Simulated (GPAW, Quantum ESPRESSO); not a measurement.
The Si K edge of atom 2 in SiOs (Pm-3m), with 8 Os at 2.54 Å and 6 Si at 2.94 Å (cube and octahedron, as in bcc, site symmetry m-3m), was computed in 2 ways: excited-electron core hole (neutral cell) and no core hole. Program and functional: Quantum ESPRESSO XSpectra, LDA, without spin-orbit coupling, Lorentzian half width 0.3 eV up to 4 eV, rising linearly to 2.5 eV at 25 eV; cells of 2 and 16 atoms (the run without a hole in the smaller).

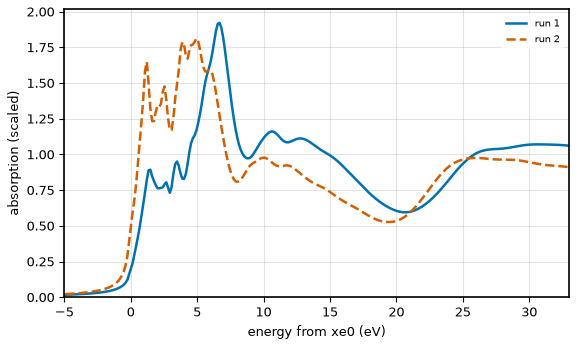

Each run is counted from its own lowest empty level or Fermi level and scaled to a mean of 1 over its first 20 eV.

**Question.** Which run is which?

Run 1: no core hole (area from −2 to 6 eV 5.5, main maxima 1.5 eV (0.89), 3.5 eV (0.95), 6.7 eV (1.92) and 10.7 eV (1.16)). Run 2: excited-electron core hole (neutral cell) (area from −2 to 6 eV 8.9, main maxima 1.2 eV (1.65), 2.5 eV (1.48), 3.9 eV (1.79) and 5.0 eV (1.81)). With each curve scaled to its own mean, the area from −2 to 6 eV with the hole is 8.9 against 5.5, and the centre of weight from −1 to 20 eV moves by -1.5 eV: the hole pulls the absorber's empty states down.

Measured cost of this study's runs, whether or not they are used above (LDA, SiOs, cutoff 54 Ry), on shared hosts:

| program | run | atoms | k-mesh | core hole | hardware | wall time |
| --- | --- | --- | --- | --- | --- | --- |
| Quantum ESPRESSO's pw.x | SCF | 2 | 9×9×9 | – | 4 MPI ranks of Arm Neoverse V2 | 2.3 s |
| Quantum ESPRESSO's xspectra.x | a stored spectrum broadened anew | 2 | 10×10×10 | – | 1 thread of Arm Neoverse V2 | 6.8 s |
| Quantum ESPRESSO's pw.x | SCF | 16 | 5×5×5 | XCH | 4 MPI ranks of Arm Neoverse V2 | 63 s |
| Quantum ESPRESSO's xspectra.x | a stored spectrum broadened anew | 16 | 5×5×5 | XCH | 1 thread of Arm Neoverse V2 | 2.4 s |

Each time is that of one step. Some steps read the files of earlier runs, which need not all be listed here.

[Hosts, paths, dates, database ids (printed as entryN), source tags and the programs' standing remarks are cut or masked in the printed files.]

[Lists of maxima count a maximum above −3 eV only where it reaches 4 % of the highest in the window and stands out from its surroundings by 2 % of it (1.5 % where it reaches 55 %); shoulders and weaker maxima are passed over, and of the rest the first, up to two pre-edge ones and the few strongest are named.]

[This study's Quantum ESPRESSO runs used version 7.5.]
